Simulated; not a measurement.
# TmHgH4: from a guess to a relaxed structure

The task: take a trial cell of TmHgH4 to zero force and stress.

Method: DFT PBE, scalar-relativistic, plane waves, PAW; 4f electrons in the core of a trivalent norm-conserving potential.

## (1) The system as given

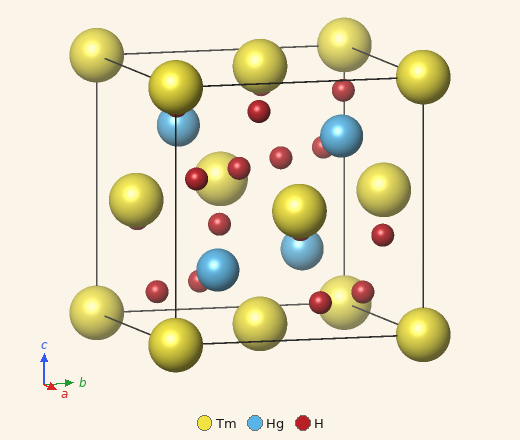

Start, viewed slightly off an axis; thulium yellow, mercury blue, hydrogen red. Atoms on the faces are drawn again on the opposite ones. The cell drawn here is the conventional one.

Coordinates:

```
CELL_PARAMETERS angstrom
0.00000 3.39423 3.39423
3.39423 0.00000 3.39423
3.39423 3.39423 0.00000
ATOMIC_POSITIONS crystal
Tm 0.00000 0.00000 0.00000
Hg 0.25000 0.25000 0.25000
H 0.62403 0.12790 0.62403
H 0.62403 0.62403 0.12790
H 0.62403 0.62403 0.62403
H 0.12790 0.62403 0.62403
```

Recipe of the guess: species swapped into a database cell of TbNi4Au (F-43m, No. 216), with Tm on the Tb sites, H on the Ni sites and Hg on the Au sites. The dimensions are guesses.

## (2) A first look at the guess

input.yaml reads:

```yaml
crystal:
  lattice:
    - [0.0, 3.39422542, 3.39422542]
    - [3.39422542, 0.0, 3.39422542]
    - [3.39422542, 3.39422542, 0.0]
  atoms:
    - { symbol: Tm, position: [0.0, 0.0, 0.0] }
    - { symbol: Hg, position: [0.25, 0.25, 0.25] }
    - { symbol: H, position: [0.62403182, 0.12790453, 0.62403182] }
    - { symbol: H, position: [0.62403182, 0.62403182, 0.12790453] }
    - { symbol: H, position: [0.62403182, 0.62403182, 0.62403182] }
    - { symbol: H, position: [0.12790453, 0.62403182, 0.62403182] }
basis:
  ecutwfc: 690
kpoints:
  mp_grid: { grid: [4, 4, 4] }
hamiltonian:
  xc: pbe
  pseudopotentials:
    kind: paw
    paw: { Tm: "pseudopotentials/pbe/nc/lanthanide_3plus/Tm.nc.paw" }
scf:
  occupations: { method: gaussian, width: 0.1 }
  lower_state_search: "off"
output:
  forces: true
  stress: true
  eigenvalues: true
```

On the command line:

```
$ dft run input.yaml --threads 1 --pin off --max-ram 2560MiB --backend cpu --events-out ev --progress --plain --runs-dir out
```

What it wrote, shortened:

```text
Warning: RAYON_NUM_THREADS=1 ignored (pool sized by the plan → 1); use --threads N
Tm: read from a norm-conserving record beside PAW files; such a site has no one-centre terms, and under a hybrid no exact exchange with its core (scaled_semilocal), whatever hamiltonian.pseudopotentials.frozen_core_exchange says
[...]
Pseudopotentials: kind: paw
Pseudopotential: Tm, nc, valence charge 11, recommended cutoff 680.284656 eV (normal), <dir>
Pseudopotential: Hg, paw, valence charge 20, recommended cutoff 420 eV (normal), Hg.paw
Pseudopotential: H, paw, valence charge 1, recommended cutoff 420 eV (normal), H.paw
Functional definition: PBE
[...]
Crystal: 6 atoms, lattice volume = 78.208 Å³
Basis set: ecut = 690 eV, 3215 PW (Γ), exchange–correlation on 90×90×90 points (8 copies of the dense FFT grid, shifted against one another)
Bands: 24, of which v1, the nominal top of the filled ones, is band 18 counted from 1 (17 counted from 0)
Symmetry: 24 space group operations
Space group: F-43m (ITA 216), of the structure as read, at distance tolerance 4.3e-5 Å
k-points: 8 of 64 (time reversal used)
[...]
SCF iter   1: F=—  HF=-15123.866225 eV  |F-HF|=—  |Δ(HF+E_count)|=         —  Δρ=7.99e-2  dr2=9.04e0  ethr=3.10e-3  ⟨swp⟩=4.6  Hψ=719  notcnv=0
[...]
SCF iter   7: F=-15121.439299 eV  HF=-15121.439299 eV  |F-HF|=1.45e-8  |Δ(HF+E_count)|=   6.05e-7  Δρ=9.92e-6  dr2=3.83e-8  ethr=2.86e-10  ⟨swp⟩=9.2  Hψ=857  notcnv=0
[...]
SCF converged after 7 iterations
Free energy (F): -15121.439299 eV
[...]
E sigma→0 (E₀):  -15121.436937 eV
Entropy (-TS):   -0.004724 eV (-0.787 meV/atom)
Fermi energy:    7.459914 eV
[...]
--- Forces (eV/Å), atoms counted from 1 ---
  atom   1  Tm     0.00000000     0.00000000     0.00000000
  atom   2  Hg    -0.00000000     0.00000000     0.00000000
  atom   3  H     -0.15186232     0.15186232    -0.15186232
  atom   4  H     -0.15186232    -0.15186232     0.15186232
  atom   5  H      0.15186232     0.15186232     0.15186232
  atom   6  H      0.15186232    -0.15186232    -0.15186232
[...]
--- Stress (GPa, compression-positive) ---
       -9.664181      -0.000000      -0.000000
       -0.000000      -9.664181       0.000000
       -0.000000       0.000000      -9.664181
  P = ⅓ Tr σ = -9.6642 GPa (-96.642 kbar)
--- Band table (eV; the first three rows and the last of 8) ---
  k-point 0: bands = ["-107.4619", "-55.8917", "-55.8917", "-55.8917", "-45.5756", "-18.2781", "-18.2781", "-18.2781", "-0.1189", "0.5793", "0.5793", "0.5793", "0.6627", "0.6627", "7.0744", "7.0744", "7.0744", "7.9457", "9.6056", "9.6056", "9.6056", "10.4871", "10.4871"]
[...]
```

Wall time 2.7 s (1 thread of Arm Neoverse V1, shared host); peak memory 0.32 GiB.

Read-out: pressure -9.7 GPa, largest force 0.26 eV/Å, gap on this mesh none (metal). A guess like this is first relaxed loosely on the coarse mesh.

## (3) Coarse relaxation

Edit input.yaml of step 2 so:

```diff
@@ -28 +28,6 @@
   eigenvalues: true
+relax:
+  adjacent_minimum: "off"
+  f_tol: 0.04
+  max_steps: 70
+  cell: { stress_tol: 0.4 }
```

On the command line:

```
$ dft run input.yaml --threads 1 --pin off --max-ram 2560MiB --backend cpu --events-out ev --progress --plain --runs-dir out
```

What it wrote:

```text
Warning: RAYON_NUM_THREADS=1 ignored (pool sized by the plan → 1); use --threads N
Tm: read from a norm-conserving record beside PAW files; such a site has no one-centre terms, and under a hybrid no exact exchange with its core (scaled_semilocal), whatever hamiltonian.pseudopotentials.frozen_core_exchange says
Engine: dft, aarch64-unknown-linux-gnu
Pseudopotentials: kind: paw
Pseudopotential: Tm, nc, valence charge 11, recommended cutoff 680.284656 eV (normal), <dir>
Pseudopotential: Hg, paw, valence charge 20, recommended cutoff 420 eV (normal), Hg.paw
Pseudopotential: H, paw, valence charge 1, recommended cutoff 420 eV (normal), H.paw
Functional definition: PBE
  parameter kappa = 0.804
  parameter beta = 0.06672455060314922
  exchange = pbe_x(kappa = kappa, mu = beta*pi^2/3)
  correlation = pbe_c(beta = beta)
Crystal: 6 atoms, lattice volume = 78.208 Å³
Basis set: ecut = 690 eV, 3215 PW (Γ), exchange–correlation on 90×90×90 points (8 copies of the dense FFT grid, shifted against one another)
Bands: 24, of which v1, the nominal top of the filled ones, is band 18 counted from 1 (17 counted from 0)
Symmetry: 24 space group operations
Space group: F-43m (ITA 216), of the structure as read, at distance tolerance 4.3e-5 Å
k-points: 8 of 64 (time reversal used)
Non-local potential: Tm, projectors of the file, l = 0: 2, l = 1: 2, l = 2: 2, l = 3: 1
Non-local potential: Hg, projectors of the file, l = 0: 3, l = 1: 2, l = 2: 2, l = 3: 1
Non-local potential: H, projectors of the file, l = 0: 2, l = 1: 1
PAW form: soft (Blöchl's): semilocal exchange-correlation on the pseudo side does not see the compensation charge
PAW one-centre angular grid: Hg, 590 points (default); XC on 64 Gauss nodes
PAW one-centre angular grid: H, 110 points (default); XC on 64 Gauss nodes
Initial density: superposition of atomic densities (chi_scale 0.1, normalization cell, long waves kept (reshape's long-wave potential 0.01 eV rms))
Initial wavefunctions: pseudopotential atomic-orbital guess
Functional: x = pbe(κ = 0.804, μ = 0.2195149727645171), c = pbe(β = 0.06672455060314922)
SCF iter   1: F=—  HF=-15123.866225 eV  |F-HF|=—  |Δ(HF+E_count)|=         —  Δρ=7.99e-2  dr2=9.04e0  ethr=3.10e-3  ⟨swp⟩=4.6  Hψ=719  notcnv=0
preconditioner: auto → none  [insulator: Δε(μ)=0.452 eV  Ē_g=6.810 eV  σ=0.100 eV  W_gap=0.96  n_scr=14 (ndim 8)  ℏωp=18.3 eV  f_vac=0.000  D(μ)=0.94/eV (n_scr^D=0)  ε∞_Penn≈8.2]
SCF iter   2: F=—  HF=-15121.561742 eV  |F-HF|=—  |Δ(HF+E_count)|=    2.30e0  Δρ=1.61e-2  dr2=3.96e-1  ethr=3.10e-3  ⟨swp⟩=3.0  Hψ=450  notcnv=0  defer=13
SCF iter   3: F=—  HF=-15121.439998 eV  |F-HF|=—  |Δ(HF+E_count)|=   1.22e-1  Δρ=3.88e-3  dr2=1.19e-2  ethr=1.13e-3  ⟨swp⟩=2.2  Hψ=309  notcnv=0  defer=15
SCF iter   4: F=—  HF=-15121.439075 eV  |F-HF|=—  |Δ(HF+E_count)|=   9.23e-4  Δρ=1.01e-3  dr2=4.70e-4  ethr=3.39e-5  ⟨swp⟩=2.0  Hψ=251  notcnv=0  defer=15
SCF iter   5: F=—  HF=-15121.439227 eV  |F-HF|=—  |Δ(HF+E_count)|=   1.52e-4  Δρ=2.26e-4  dr2=6.17e-5  ethr=1.34e-6  ⟨swp⟩=2.6  Hψ=312  notcnv=0  defer=15
SCF iter   6: F=—  HF=-15121.439299 eV  |F-HF|=—  |Δ(HF+E_count)|=   7.17e-5  Δρ=5.21e-5  dr2=1.99e-6  ethr=1.76e-7  ⟨swp⟩=2.1  Hψ=233  notcnv=0  defer=15
SCF iter   7: F=-15121.439299 eV  HF=-15121.439299 eV  |F-HF|=1.49e-8  |Δ(HF+E_count)|=   6.02e-7  Δρ=9.89e-6  dr2=3.77e-8  ethr=2.86e-10  ⟨swp⟩=11.4  Hψ=939  notcnv=0
SCF 1 converged in 7 iterations: F = -15121.439299 eV  dr2 = 3.77e-8
relax step   1: F+E_penalty+E_count = -15121.43929929 eV  Δ(F+E_penalty+E_count) = +0.000e0 eV  max|allowed force component| = 1.519e-1 eV/Å  Δτ_max = 0.0000 Å  P = -9.664 GPa  Ω = 78.208 Å³  (7 SCF iters, dr2 threshold 1.00e-7 eV, accepted)
Crystal: 6 atoms, lattice volume = 67.319 Å³
Basis set: ecut = 690 eV, 2733 PW (Γ), exchange–correlation on 90×90×90 points (8 copies of the dense FFT grid, shifted against one another)
Initial density: handed on by an earlier stage of this run
Initial wavefunctions: those handed on with the density
iter 1 solved again at ethr=5.55e-4 eV; its pass at ethr=3.10e-3 eV (dr2=1.94e-1 eV) is discarded
SCF iter   1: F=—  HF=-15121.999471 eV  |F-HF|=—  |Δ(HF+E_count)|=         —  Δρ=1.22e-2  dr2=1.97e-1  ethr=5.55e-4  ⟨swp⟩=1.0  Hψ=1057  notcnv=0
preconditioner: auto → none  [insulator: Δε(μ)=0.801 eV  Ē_g=8.779 eV  σ=0.100 eV  W_gap=0.96  n_scr=14 (ndim 8)  ℏωp=19.7 eV  f_vac=0.000  D(μ)=0.94/eV (n_scr^D=0)  ε∞_Penn≈6.0]
SCF iter   2: F=—  HF=-15121.944823 eV  |F-HF|=—  |Δ(HF+E_count)|=   5.46e-2  Δρ=7.27e-3  dr2=3.55e-2  ethr=5.55e-4  ⟨swp⟩=2.2  Hψ=325  notcnv=0
SCF iter   3: F=—  HF=-15121.934075 eV  |F-HF|=—  |Δ(HF+E_count)|=   1.07e-2  Δρ=1.74e-3  dr2=1.24e-3  ethr=1.01e-4  ⟨swp⟩=2.8  Hψ=400  notcnv=0
SCF iter   4: F=—  HF=-15121.934012 eV  |F-HF|=—  |Δ(HF+E_count)|=   6.31e-5  Δρ=3.51e-4  dr2=9.86e-5  ethr=3.54e-6  ⟨swp⟩=2.4  Hψ=251  notcnv=0
SCF iter   5: F=—  HF=-15121.934073 eV  |F-HF|=—  |Δ(HF+E_count)|=   6.13e-5  Δρ=1.46e-4  dr2=9.34e-6  ethr=2.82e-7  ⟨swp⟩=2.0  Hψ=221  notcnv=0
SCF iter   6: F=-15121.934077 eV  HF=-15121.934077 eV  |F-HF|=3.28e-8  |Δ(HF+E_count)|=   3.71e-6  Δρ=2.26e-5  dr2=3.25e-7  ethr=1.71e-9  ⟨swp⟩=7.4  Hψ=858  notcnv=0
SCF 2 converged in 6 iterations: F = -15121.934077 eV  dr2 = 3.25e-7
relax step   2: F+E_penalty+E_count = -15121.93407717 eV  Δ(F+E_penalty+E_count) = -4.948e-1 eV  max|allowed force component| = 1.087e-1 eV/Å  Δτ_max = 0.0480 Å  P = -2.321 GPa  Ω = 67.319 Å³  energy of the carried Pulay correction = +9.233e-3 eV  (6 SCF iters, dr2 threshold 6.00e-7 eV, accepted)
Crystal: 6 atoms, lattice volume = 64.312 Å³
Basis set: ecut = 690 eV, 2685 PW (Γ), exchange–correlation on 90×90×90 points (8 copies of the dense FFT grid, shifted against one another)
iter 1 solved again at ethr=7.02e-5 eV; its pass at ethr=3.10e-3 eV (dr2=2.46e-2 eV) is discarded
SCF iter   1: F=—  HF=-15121.989029 eV  |F-HF|=—  |Δ(HF+E_count)|=         —  Δρ=4.44e-3  dr2=2.46e-2  ethr=7.02e-5  ⟨swp⟩=1.0  Hψ=1081  notcnv=0
preconditioner: auto → none  [insulator: Δε(μ)=0.834 eV  Ē_g=9.298 eV  σ=0.100 eV  W_gap=0.96  n_scr=14 (ndim 8)  ℏωp=20.2 eV  f_vac=0.000  D(μ)=0.94/eV (n_scr^D=0)  ε∞_Penn≈5.7]
SCF iter   2: F=—  HF=-15121.981741 eV  |F-HF|=—  |Δ(HF+E_count)|=   7.29e-3  Δρ=2.44e-3  dr2=3.70e-3  ethr=7.02e-5  ⟨swp⟩=2.0  Hψ=277  notcnv=0
SCF iter   3: F=—  HF=-15121.980730 eV  |F-HF|=—  |Δ(HF+E_count)|=   1.01e-3  Δρ=7.00e-4  dr2=2.19e-4  ethr=1.06e-5  ⟨swp⟩=2.4  Hψ=357  notcnv=0
SCF iter   4: F=—  HF=-15121.980793 eV  |F-HF|=—  |Δ(HF+E_count)|=   6.28e-5  Δρ=2.06e-4  dr2=1.70e-5  ethr=6.25e-7  ⟨swp⟩=2.0  Hψ=227  notcnv=0
SCF iter   5: F=—  HF=-15121.980800 eV  |F-HF|=—  |Δ(HF+E_count)|=   7.03e-6  Δρ=7.93e-5  dr2=2.23e-6  ethr=4.85e-8  ⟨swp⟩=2.0  Hψ=227  notcnv=0
SCF iter   6: F=-15121.980801 eV  HF=-15121.980801 eV  |F-HF|=5.93e-9  |Δ(HF+E_count)|=   1.22e-6  Δρ=8.51e-6  dr2=3.76e-8  ethr=1.71e-9  ⟨swp⟩=7.8  Hψ=832  notcnv=0
SCF 3 converged in 6 iterations: F = -15121.980801 eV  dr2 = 3.76e-8
relax step   3: F+E_penalty+E_count = -15121.98080094 eV  Δ(F+E_penalty+E_count) = -4.672e-2 eV  max|allowed force component| = 1.894e-2 eV/Å  Δτ_max = 0.0746 Å  P = +1.177 GPa  Ω = 64.312 Å³  energy of the carried Pulay correction = +1.203e-2 eV  (6 SCF iters, dr2 threshold 6.00e-7 eV, accepted)
Crystal: 6 atoms, lattice volume = 65.389 Å³
iter 1 solved again at ethr=7.57e-6 eV; its pass at ethr=3.10e-3 eV (dr2=2.65e-3 eV) is discarded
SCF iter   1: F=—  HF=-15121.985235 eV  |F-HF|=—  |Δ(HF+E_count)|=         —  Δρ=1.63e-3  dr2=2.82e-3  ethr=7.57e-6  ⟨swp⟩=1.6  Hψ=955  notcnv=0
preconditioner: auto → none  [insulator: Δε(μ)=0.670 eV  Ē_g=9.353 eV  σ=0.100 eV  W_gap=0.96  n_scr=14 (ndim 8)  ℏωp=20.0 eV  f_vac=0.000  D(μ)=0.94/eV (n_scr^D=0)  ε∞_Penn≈5.6]
SCF iter   2: F=—  HF=-15121.984500 eV  |F-HF|=—  |Δ(HF+E_count)|=   7.35e-4  Δρ=9.12e-4  dr2=5.26e-4  ethr=7.57e-6  ⟨swp⟩=2.0  Hψ=267  notcnv=0
SCF iter   3: F=—  HF=-15121.984428 eV  |F-HF|=—  |Δ(HF+E_count)|=   7.13e-5  Δρ=2.93e-4  dr2=3.51e-5  ethr=1.50e-6  ⟨swp⟩=2.0  Hψ=297  notcnv=0
SCF iter   4: F=—  HF=-15121.984431 eV  |F-HF|=—  |Δ(HF+E_count)|=   2.57e-6  Δρ=5.24e-5  dr2=2.16e-6  ethr=1.00e-7  ⟨swp⟩=2.0  Hψ=229  notcnv=0
SCF iter   5: F=-15121.984431 eV  HF=-15121.984431 eV  |F-HF|=8.56e-8  |Δ(HF+E_count)|=   1.51e-7  Δρ=1.88e-5  dr2=1.61e-7  ethr=1.71e-9  ⟨swp⟩=6.0  Hψ=826  notcnv=0
SCF 4 converged in 5 iterations: F = -15121.984431 eV  dr2 = 1.61e-7
relax step   4: F+E_penalty+E_count = -15121.98443123 eV  Δ(F+E_penalty+E_count) = -3.630e-3 eV  max|allowed force component| = 1.580e-3 eV/Å  Δτ_max = 0.0190 Å  P = -0.092 GPa  Ω = 65.389 Å³  energy of the carried Pulay correction = +1.102e-2 eV  (5 SCF iters, dr2 threshold 6.00e-7 eV, accepted)
Basis set: ecut = 690 eV, 2733 PW (Γ), exchange–correlation on 80×80×80 points (8 copies of the dense FFT grid, shifted against one another)
Initial wavefunctions: pseudopotential atomic-orbital guess (no wavefunctions were taken with the density)
iter 1 solved again at ethr=1.31e-7 eV; its pass at ethr=3.10e-3 eV (dr2=4.58e-5 eV) is discarded
SCF iter   1: F=—  HF=-15121.979610 eV  |F-HF|=—  |Δ(HF+E_count)|=         —  Δρ=3.48e-4  dr2=4.60e-6  ethr=1.31e-7  ⟨swp⟩=3.0  Hψ=1273  notcnv=0
preconditioner: auto → none  [insulator: Δε(μ)=0.685 eV  Ē_g=9.313 eV  σ=0.100 eV  W_gap=0.96  n_scr=14 (ndim 8)  ℏωp=20.0 eV  f_vac=0.000  D(μ)=0.94/eV (n_scr^D=0)  ε∞_Penn≈5.6]
SCF iter   2: F=—  HF=-15121.979642 eV  |F-HF|=—  |Δ(HF+E_count)|=   3.21e-5  Δρ=1.75e-4  dr2=1.14e-6  ethr=1.31e-8  ⟨swp⟩=1.4  Hψ=232  notcnv=0
SCF iter   3: F=—  HF=-15121.979624 eV  |F-HF|=—  |Δ(HF+E_count)|=   1.82e-5  Δρ=1.06e-5  dr2=9.45e-8  ethr=3.26e-9  ⟨swp⟩=2.0  Hψ=297  notcnv=0
SCF iter   4: F=-15121.979624 eV  HF=-15121.979624 eV  |F-HF|=7.89e-10  |Δ(HF+E_count)|=   2.61e-8  Δρ=1.79e-6  dr2=3.39e-10  ethr=1.10e-11  ⟨swp⟩=4.6  Hψ=850  notcnv=0
SCF 5 converged in 4 iterations: F = -15121.979624 eV  dr2 = 3.39e-10
relax step   5: F+E_penalty+E_count = -15121.97962371 eV  Δ(F+E_penalty+E_count) = +4.808e-3 eV  max|allowed force component| = 1.549e-3 eV/Å  Δτ_max = 0.0000 Å  P = -0.221 GPa  Ω = 65.389 Å³  stress off target by 2.21e-1 GPa  SCF on the basis re-selected at this cell (its energy is not comparable with the rows above)  (4 SCF iters)
basis re-selected at this cell: Δ(F+E_penalty+E_count) = +4.808e-3 eV, ΔP = -0.129 GPa vs the last step (what re-selecting the basis moved, of the pressure what is left beyond the Pulay correction that the steps carried, after the strain that the cell walked since its last selection, with what the two solves' SCF thresholds leave and, on support functions, any second-order correction that the steps lacked; it is no measure of the basis error at this ecutwfc). The dense FFT grid was sized anew with the basis: this SCF ran on 40×40×40 points, the steps before it on 45×45×45, so part of this shift can come from that change (see relax.cell in the input reference). This SCF's stress stands 2.21e-1 GPa from its target on what of the cell is left free (relax.cell.stress_tol is 4.00e-1 GPa) and its largest allowed force component is 1.55e-3 eV/Å (relax.f_tol is 4.00e-2 eV/Å): within both
SCF converged after 4 iterations
Free energy (F): -15121.979624 eV
Harris-Foulkes:  -15121.979624 eV  (|F-HF|=7.89e-10)
Internal energy: -15121.974900 eV  (E = F + TS)
E sigma→0 (E₀):  -15121.977262 eV
Entropy (-TS):   -0.004724 eV (-0.787 meV/atom)
Fermi energy:    9.711679 eV
--- Per-component energies (eV) ---
  E_band       = -626.506775
  E_kinetic    = 965.908360
  E_local      = -3866.868648  (includes V_loc(G=0)·N_el)
  E_nonlocal   = 57.489714
  E_hartree    = 1589.775489
  E_xc         = -572.817011
  E_vxc        = -519.056887  (∫ρ·V_xc dr)
  E_paw        = -9945.723372  (= ΣΔE_a)
  E_vpaw       = -443.529833  (= ΣTr[D̂ρ^β])
  E_aug_tail   = 0.000107  (compensation charges beyond the density's cutoff)
  E_ewald      = -3349.739539
  E_smearing   = -0.004724  (= −TS)
  E_closure    = -0.000000  (closes the sum)
  Σ components = -15121.979624   (vs F -15121.979624, Δ=0.00e0)
--- Forces (eV/Å), atoms counted from 1 ---
  atom   1  Tm    -0.00000000     0.00000000     0.00000000
  atom   2  Hg    -0.00000000     0.00000000     0.00000000
  atom   3  H      0.00154876    -0.00154876     0.00154876
  atom   4  H      0.00154876     0.00154876    -0.00154876
  atom   5  H     -0.00154876    -0.00154876    -0.00154876
  atom   6  H     -0.00154876     0.00154876     0.00154876
  max |Σ_I F_I| component: 9.13e-17 eV/Å
--- Stress (GPa, compression-positive) ---
       -0.221413      -0.000000      -0.000000
       -0.000000      -0.221413       0.000000
       -0.000000       0.000000      -0.221413
  P = ⅓ Tr σ = -0.2214 GPa (-2.214 kbar)
--- Band table (eV; the first three rows and the last of 8) ---
  k-point 0: bands = ["-105.4823", "-53.9208", "-53.9208", "-53.9208", "-42.5762", "-15.3994", "-15.3994", "-15.3994", "1.0835", "2.5102", "2.5102", "2.5102", "2.5240", "2.5240", "9.0107", "9.0107", "9.0107", "10.2742", "12.4061", "12.4061", "12.4061", "13.2551", "13.2551", "17.5305"]
  k-point 1: bands = ["-105.4823", "-53.9210", "-53.9208", "-53.9208", "-42.5754", "-15.4202", "-15.4002", "-15.4002", "1.8359", "2.4211", "2.4211", "2.4998", "2.6029", "2.6029", "6.5945", "9.1784", "9.1784", "10.6960", "11.6787", "11.6787", "14.4239", "14.7204", "14.7204", "15.6865"]
  k-point 2: bands = ["-105.4823", "-53.9212", "-53.9209", "-53.9209", "-42.5745", "-15.4409", "-15.4012", "-15.4012", "2.2195", "2.4692", "2.4692", "2.5454", "2.5454", "3.8281", "4.3485", "9.0521", "9.0521", "10.5634", "12.7390", "12.7390", "12.7509", "13.8073", "13.8073", "17.5073"]
  k-point 7: bands = ["-105.4823", "-53.9212", "-53.9210", "-53.9209", "-42.5739", "-15.4295", "-15.4220", "-15.4069", "2.1431", "2.2267", "2.4358", "2.5986", "2.6056", "5.2480", "5.8055", "6.0995", "7.4339", "10.4595", "12.4355", "12.9958", "13.5666", "14.9293", "15.1337", "15.9429"]
--- Relaxed structure (4 steps of the walk, 4 accepted, 1 SCFs on fresh bases) ---
  F+E_penalty+E_count = -15121.97962371 eV   max|allowed force component| = 1.549e-3 eV/Å   (the final SCF, on the basis selected at the relaxed cell)
  cell:  # Å, volume = 65.3888 Å³
    - [4.993464592237678e-33, 3.1976022428912727, 3.1976022428912727]
    - [3.1976022428912727, -6.623983642764265e-34, 3.1976022428912727]
    - [3.1976022428912727, 3.1976022428912727, 1.2738430082238971e-33]
  atoms:
    - { symbol: Tm, position: [4.561389118510256e-17, 4.5273170645298854e-17, 4.493245010549513e-17] }
    - { symbol: Hg, position: [0.2500000000000001, 0.2500000000000001, 0.2500000000000001] }
    - { symbol: H, position: [0.6360806533663311, 0.09175803990100695, 0.6360806533663312] }
    - { symbol: H, position: [0.6360806533663311, 0.6360806533663311, 0.09175803990100695] }
    - { symbol: H, position: [0.6360806533663311, 0.6360806533663311, 0.6360806533663311] }
    - { symbol: H, position: [0.09175803990100695, 0.6360806533663311, 0.6360806533663312] }
```

Run time: 15 s. Hardware: 1 thread of Arm Neoverse V1, shared host; peak memory 0.34 GiB.

Relaxation path:

| step | energy from step 1 (eV/cell) | largest force component (eV/Å) | pressure (GPa) | volume (Å³) |
| --- | --- | --- | --- | --- |
| 1 | 0.0000 | 0.1519 | -9.66 | 78.21 |
| 2 | -0.4948 | 0.1087 | -2.32 | 67.32 |
| 3 | -0.5415 | 0.0189 | 1.18 | 64.31 |
| 4 | -0.5451 | 0.0016 | -0.09 | 65.39 |
| 5 | -0.5403 | 0.0015 | -0.22 | 65.39 |

Step 1 is the start. Step 5 repeats the geometry before it on a plane-wave basis chosen anew for that cell, so its energy need not be comparable with the rows above.

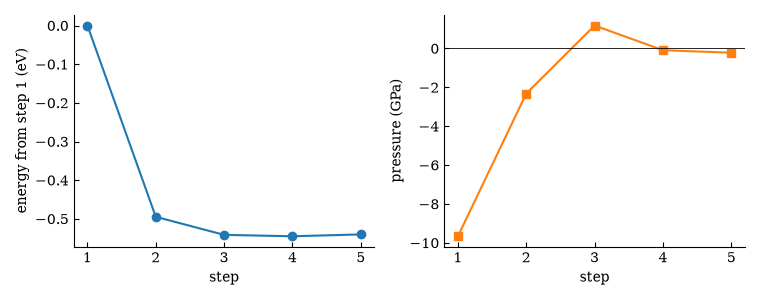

Energy and pressure along the relaxation.

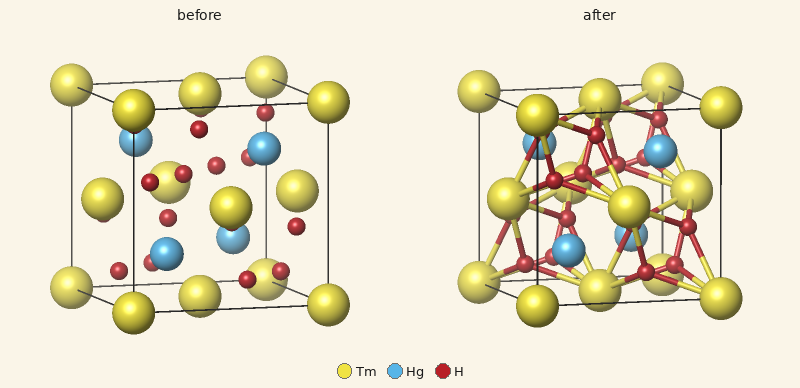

The structure before (left) and after (right) the relaxation, drawn at the same scale.

Lengths and angles in the start's conventional setting:

|  | before | after | change |
| --- | --- | --- | --- |
| a (Å) | 6.788 | 6.395 | -5.8 % |
| b (Å) | 6.788 | 6.395 | -5.8 % |
| c (Å) | 6.788 | 6.395 | -5.8 % |
| volume (Å³/atom) | 13.03 | 10.90 | -16.4 % |
| shortest distance (Å) | 2.381 | 2.061 | -13.5 % |
| space group (0.01 Å) | F-43m | F-43m | same |

Forces and stress were held to the start's 24 operations: a distortion of lower symmetry was not tested.

(Continued in part 2 of 2.)
